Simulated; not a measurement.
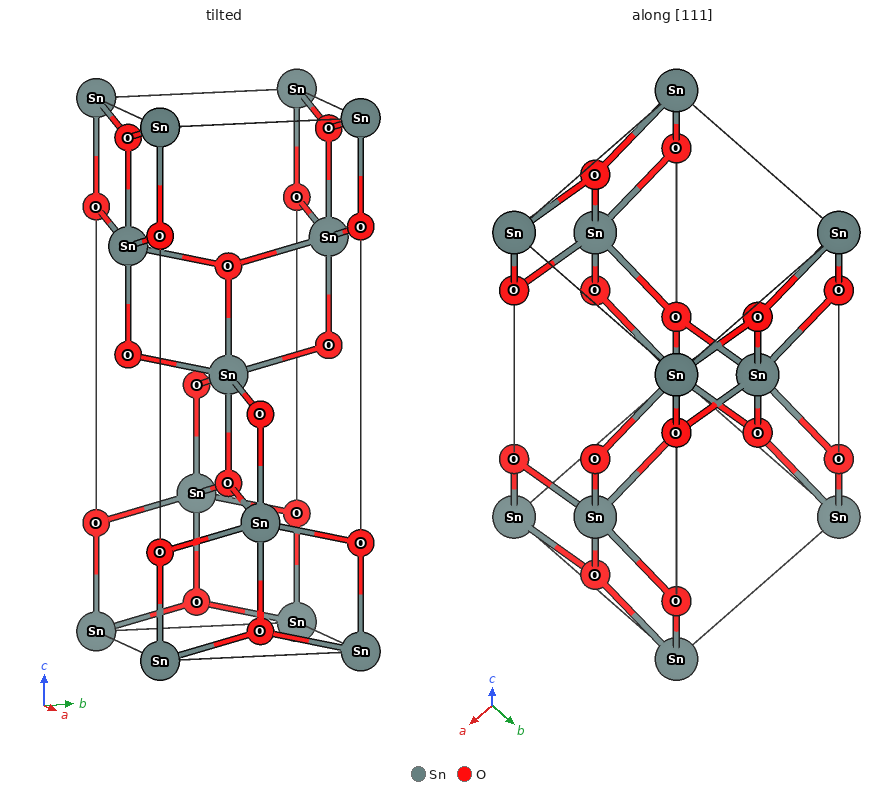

The figure gives a ball-and-stick picture of the atoms, viewed slightly off an axis and along [111]. The box is the conventional unit cell; atoms on or close to its faces, edges and corners are drawn wherever they repeat.

Describe the crystal.

- Formula: SnO2.
- The structure has I4_1/amd (No. 141) symmetry and a body-centred tetragonal lattice.
- In terms of structure types, this is anatase.
- With Z = 4, the cell contains 4 Sn, 8 O.
- Sn bonds to six O. The O atoms are each bonded to three Sn.
- The bonds build a three-dimensional framework.

The model was built from a structure listed in the Materials Project. Earlier steps of the study, as a rule a relaxation of our own, may have changed the cell and positions, so they can lie some per cent off the listed ones. It went into a calculation with the program.

Run time: the LDA single point behind this (6 atoms in its input) took 41 s of wall time on one thread of Intel Xeon at 2.5 GHz (Skylake/Cascade Lake), with a peak memory of 0.47 GiB. The host was shared with other jobs. The program was a development build.
